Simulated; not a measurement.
# Si3N4 (P6_3/m): S_N, q = +1, part 2 of 2

One charge state (+1) of a substitutional impurity in Si3N4 (P6_3/m), run in a cell of 126 host atoms with 1 N taken out and 1 S put in.

Plane-wave PAW DFT, PBEsol; relaxation and single points of a defect supercell at fixed charge in a uniform background.

So far: The starting structure; Relaxation, PBEsol.

## 2. Relaxation, PBEsol (continued)

Level of this step: plane-wave PAW DFT, PBEsol; relaxation of all atoms of a defect supercell at fixed charge in a uniform background; PAW set soft_1.

The steps of the relaxation:

```
step  energy less that of the first step (eV)  largest force component (eV/Å)
   1                                   0.0000                         18.1739
   2                                  -8.7231                          6.2547
   3                                 -12.3321                          1.6176
   4                                 -12.5766                          0.3781
   5                                 -12.6648                          0.3077
   6                                 -12.7132                          0.1423
   7                                 -12.7192                          0.1288
   8                                 -12.7210                          0.0953
   9                                 -12.7241                          0.0587
  10                                 -12.7250                          0.0466
  11                                 -12.7249                          0.0365
  12                                 -12.7250                          0.0466
  13                                 -12.7249                          0.0363
  14                                 -12.7252                          0.0131
```

Relaxation steps 11, 13 were tried and not accepted.

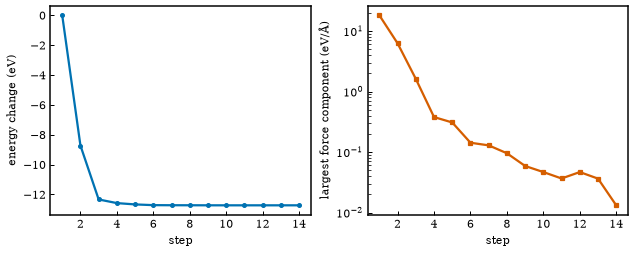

Energy and largest force along the relaxation.

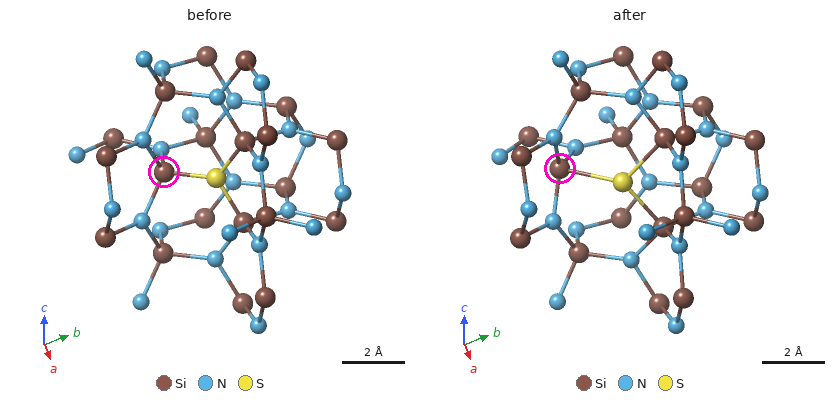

Before and after: the atoms that start within 5 Å of the centre. Si56, which moves most, is ringed if it is among them.

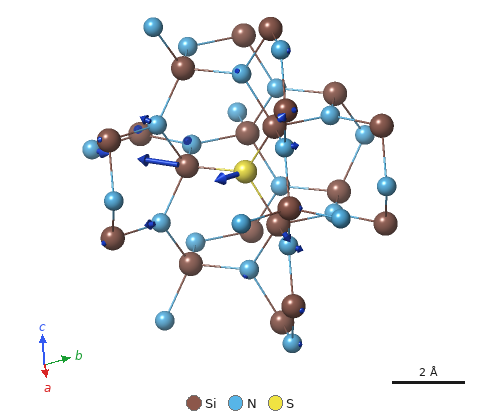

Displacements in the relaxation from the typed sites near the centre, exaggerated, the mean shift taken out; the longest in the cell stands for 0.72 Å.

The atoms that moved most (Å, from the sites as typed, ahead of the random displacement, the mean shift of all atoms taken out):

```
 atom      dx      dy      dz  length
 Si56  -0.012  -0.725   0.000   0.725
  S83   0.425  -0.197   0.000   0.468
  N76   0.057   0.235   0.000   0.242
 N116  -0.007  -0.186   0.056   0.194
  N74  -0.007  -0.185  -0.056   0.194
 Si59   0.010   0.116  -0.143   0.184
Si101   0.010   0.116   0.143   0.184
 Si52  -0.122  -0.089   0.000   0.151
```

The largest force component ends at 0.0131 eV/Å, within the tolerance of 0.02 eV/Å. The energy fell by 12.73 eV, counted from the randomly displaced start.

Neighbours of S83 at the end:

```
 atom  distance (Å)
Si101         2.087
 Si59         2.087
 Si56         2.272
  N74         2.710
 N116         2.710
  N81         2.889
 N123         2.890
 N125         2.969
  N41         2.969
  N62         3.013
```

## 3. Single point

The relaxed structure is kept and the sampling changed to a 2×2×2 shifted mesh. This run also reports how far each state near the gap is spread.

The sampling is now a 2×2×2 shifted mesh.

qp1.point/input.yaml

```yaml
crystal:
  checkpoint: "../qp1.relax.run"
  host: checkpoint
total_charge: 1
basis:
  ecutwfc: 420
  xc_grid: 2
hamiltonian:
  xc: pbesol
  pseudopotentials: { kind: paw, paw: { folder: soft_1 }, xc_functional: pbe }
kpoints:
  mp_grid: { grid: [2, 2, 2], shift: [0.5, 0.5, 0.5] }
scf:
  occupations: { method: fermi_dirac, width: 0.01 }
  max_iter: 100
output:
  forces: true
  eigenvalues: true
  charged_corrections:
    epsilon: [4.29, 4.29, 4.37]
    static_epsilon: [8.29, 8.29, 8.25]
    defect_position: [0.576408, 0.453208, 0.583333]
  eigenstates: { localisation: true }
  populations: true
  band_densities: [{ bands: [v1, v1] }, { bands: [c1, c1] }]
  write_density: true
  write_potential: true
  volumetric_format: npy
checkpoint:
  read: "../qp1.relax.run"
  write: "../qp1.point.run"
  compress: false
  write_wavefunctions: false
  write_every: 100000
```

Run with:

```bash
> dft run input.yaml --threads 8 --pin off --max-ram 22609MiB --backend cpu --events-out ev --progress --plain --runs-dir out
```

Numbers of over 12 decimals in the logs are rounded to 6 here.

The log of the run:

```text
[...]
crystal.checkpoint: the structure is that of <dir>, a `relax` run, at its step 14: its result, under pbesol at a charge of 1 e; 126 atoms read, 0 with a starting moment; crystal.structure_sha256 for this input is
[...]
Crystal: 126 atoms, lattice volume = 1318.628 Å³
Basis set: ecut = 420 eV, 25805 PW (Γ), exchange–correlation on 180×180×120 points (8 copies of the dense FFT grid, shifted against one another)
Bands: 414, of which v1, the nominal top of the filled ones, is band 288 counted from 1 (287 counted from 0)
Symmetry: 1 space group operations
[...]
k-points: 4 of 8 (time reversal used)
[...]
iter 1 solved again at ethr=2.26e-7 eV; its pass at ethr=3.10e-3 eV (dr2=1.30e-3 eV) is discarded
[...]
SCF iter   4: F=-61477.183144 eV  HF=-61477.183144 eV  |F-HF|=1.67e-8  |Δ(HF+E_count)|=   2.67e-8  Δρ=1.02e-6  dr2=2.04e-8  ethr=1.74e-11  ⟨swp⟩=15.8  Hψ=11336  notcnv=0
SCF 1 converged in 4 iterations: F = -61477.183144 eV  dr2 = 2.04e-8
[...]
SCF converged after 4 iterations
Free energy (F): -61477.183144 eV
[...]
Internal energy: -61477.183144 eV  (E = F + TS)
E sigma→0 (E₀):  -61477.183144 eV
Fermi energy:    10.173058 eV
[...]
--- Forces (eV/Å), atoms counted from 1 ---
  atom   1  Si     0.00131152    -0.00129173    -0.00062337
  atom   2  Si     0.00102762     0.00046105    -0.00098521
  [... 53 atoms left out ...]
  atom  56  Si     0.00202946     0.00441705    -0.00048200
  [... 2 atoms left out ...]
  atom  59  Si    -0.00417574    -0.00456134     0.00490092
  [... 2 atoms left out ...]
  atom  62  N      0.00261767     0.00311002    -0.00118913
  [... 3 atoms left out ...]
  atom  66  N      0.00038542    -0.00375781     0.00283758
  [... 14 atoms left out ...]
  atom  81  N      0.00313131    -0.00177171     0.00339545
  [... 1 atom left out ...]
  atom  83  S     -0.00248321     0.01132879    -0.00101015
  [... 17 atoms left out ...]
  atom 101  Si    -0.00433577    -0.00403483    -0.00446013
  [... 6 atoms left out ...]
  atom 108  N     -0.00021379    -0.00399203    -0.00107706
  [... 14 atoms left out ...]
  atom 123  N      0.00414856    -0.00260464    -0.00384498
  [... 1 atom left out ...]
  atom 125  N     -0.00074041    -0.00180854    -0.00239937
  [... 1 atom left out ...]
  max |Σ_I F_I| component: 2.61e-5 eV/Å
[...]
F Makov-Payne    = n/a  (the rows are of the electrons' constant alone; dft place-levels tells what screens the charge)
[...]
--- Band table (eV) ---
[...]
[... further k-points left out ...]
--- Löwdin populations: 126 sites ---
  site symbol       q [e]
     0     Si      2.6352
     1     Si      2.6408
  [... 53 atoms left out ...]
    55     Si      2.7558
  [... 2 atoms left out ...]
    58     Si      2.8050
  [... 2 atoms left out ...]
    61      N      5.8928
  [... 3 atoms left out ...]
    65      N      5.8981
  [... 14 atoms left out ...]
    80      N      5.8978
  [... 1 atom left out ...]
    82      S      6.0990
  [... 17 atoms left out ...]
   100     Si      2.8050
  [... 6 atoms left out ...]
   107      N      5.8981
  [... 14 atoms left out ...]
   122      N      5.8978
  [... 1 atom left out ...]
   124      N      5.8914
  [... 1 atom left out ...]
  spilling = 0.014126 (of n_electrons = 576.000000)
--- Band densities, each state counted as filled ---
  window                                       electrons  max residual (eV)  cut levels
  bands: [v1, v1]                               2.000000             1.1e-9           0
  bands: [c1, c1]                               2.000000             8.3e-5           0
```

It took 2 min on 8 threads of Arm Neoverse V2, shared host; peak memory 9.1 GiB.

Under PBEsol at a 2×2×2 shifted mesh the largest force component on this structure is 0.01 eV/Å.

From eigenstates.tsv, first k-point; energies on the run's zero. The participation number counts the atoms that a state is spread over, of 126; bands count from 0.

```
spin  band  energy (eV)  occupation  participation  largest share on  share
both   282        7.677        2.00           21.6              N106   0.10
both   283        7.735        2.00           61.3               N63   0.03
both   284        7.793        2.00           38.7               N20   0.06
both   285        7.893        2.00           32.1               N19   0.08
both   286        7.911        2.00           64.2               N21   0.05
both   287        7.980        2.00           45.7              N105   0.05
both   288       12.278        0.00           21.7               S83   0.12
both   289       12.597        0.00           42.6              Si56   0.07
both   290       12.684        0.00           85.7               S83   0.03
both   291       12.715        0.00           97.0              Si10   0.02
both   292       12.839        0.00           77.9              Si56   0.04
```

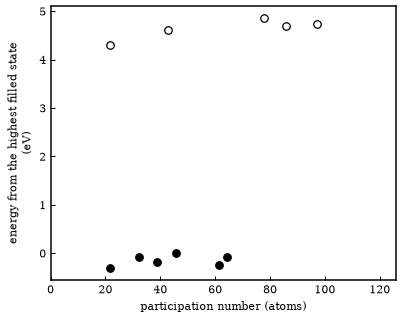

States next to the filling edge at the first k-point: energy against spread. Filled marks are occupied, open marks empty.

Under PBEsol at the first k-point of a 2×2×2 shifted mesh, the highest filled state is spread over 46 of 126 atoms, and the lowest empty one, 4.30 eV above it, is spread over 22 of 126 atoms.

Löwdin populations of the atoms near the centre, and their excess over far atoms of the same element, which can also hold differences between inequivalent host sites (the log counts sites from 0):

```
 atom  distance from the centre (Å)  electrons  excess
  S83                          0.47      6.099       -
Si101                          1.92      2.805   0.167
 Si59                          1.92      2.805   0.167
 Si56                          2.46      2.756   0.118
 N108                          2.88      5.898  -0.003
  N66                          2.88      5.898  -0.003
 N123                          2.91      5.898  -0.003
  N81                          2.91      5.898  -0.003
```

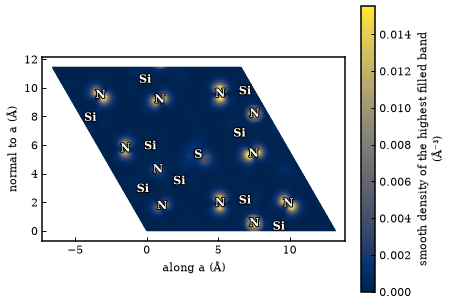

Smooth density of the highest filled band in the ab plane at fractional z = 0.583, through the centre, with atoms of Si and N and S within 0.45 Å of it.

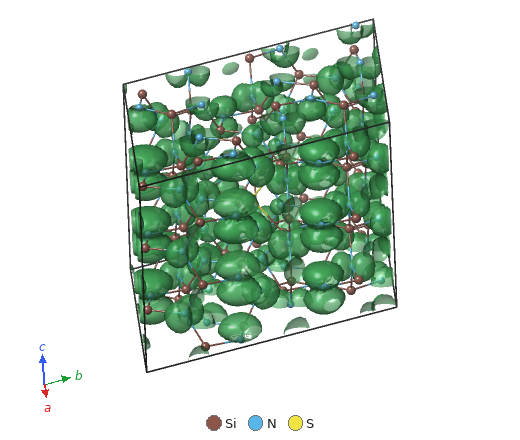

Surface of smooth density of the highest filled band = 0.003 Å⁻³, which holds about 70 % of the integral of its size. Bonds to atoms that aren't drawn are left out.

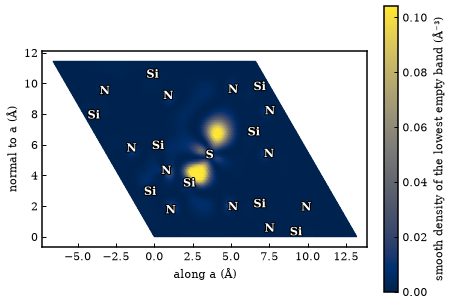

Smooth density of the lowest empty band in the ab plane at fractional z = 0.583, through the centre, with atoms of Si and N and S within 0.45 Å of it.

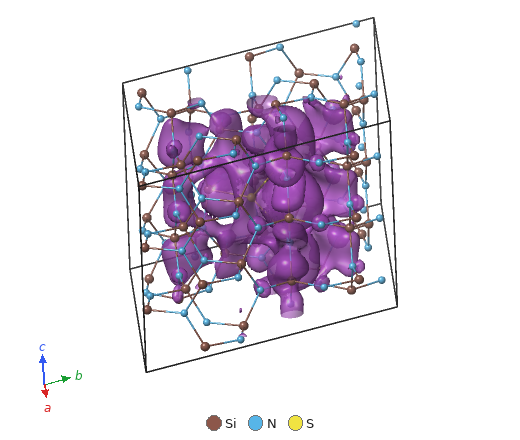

Surface of smooth density of the lowest empty band = 0.0035 Å⁻³, which holds about 70 % of the integral of its size. Bonds to atoms that aren't drawn are left out.

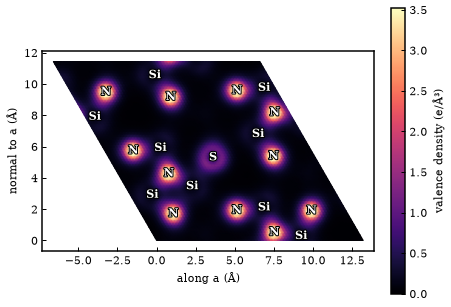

Valence density in the ab plane at fractional z = 0.583, through the centre, with atoms of Si and N and S within 0.45 Å of it. It is the smooth field of the valence electrons, not physical close to the nuclei.

From the caveats of place-levels on the PBEsol run of this state at a 2×2×2 shifted mesh, each cut to its opening words:

- charge +1: it parts from the run at its places by a charge that spreads by about 2.4 Å along one vector (1.5 Å or more is wide), by its potential at epsilon [4.29, 4.29, [...]

## 4. What came out

```
charge                                                                 : +1
total moment                                                           : none, the run has no spin polarisation
energy gained in the first finished relaxation of this state as set up : 12.73 eV, from the randomly displaced start
largest displacement from the ideal sites                              : 0.72 Å
neighbours of S83                                                      : Si 2.09, Si 2.09, Si 2.27, N 2.71, N 2.71, N 2.89, N 2.89 Å
move of S83 off its site                                               : 0.47 Å
highest filled state at the first k-point                              : spread over 46 of 126 atoms
lowest empty state at the first k-point                                : 4.30 eV above it, spread over 22 of 126 atoms
```

**Reading.** At charge +1 the cell relaxes by 12.73 eV from its start (a figure that depends in part on that start) in its first finished relaxation; after the last one (PBEsol) atoms stand up to 0.72 Å from the ideal sites; at the first k-point the highest filled state is spread over 46 of 126 atoms and the lowest empty one lies 4.30 eV above it. place-levels (PBEsol) holds charge +1 at 0 μB, and puts (+1/0) at 3.68 eV above the valence top, with a gap of 4.19 eV. The energy fell by 12.725 eV from the randomly displaced start; against the sites as typed, Si56 ends farthest off, by 0.72 Å, once the mean shift is taken out. Against a neutral run at the same places, place-levels reads the difference in charge as wide (2.35 Å where it is widest against the cell, wide from 1.51 Å); the carrier so read can be that of either run. Limits: the images are only 8.7 Å apart; PBEsol makes the gap too small and tends to spread out bound carriers.

[Logs are printed without paths, hosts, clocks, repeated set-up lines and the standing remarks that a program may print on its own settings, such as how far it seeks lower states.]

[Hosts, paths, dates, database ids (printed as entryN), source tags and the programs' standing remarks are cut or masked in the printed files.]

[A defect's name tells the site on which it was built; relaxed atoms can leave that site.]

[For some hosts the program warned that the k-mesh of the response run may be too coarse for force constants and the static dielectric constant; such warnings are not shown here.]
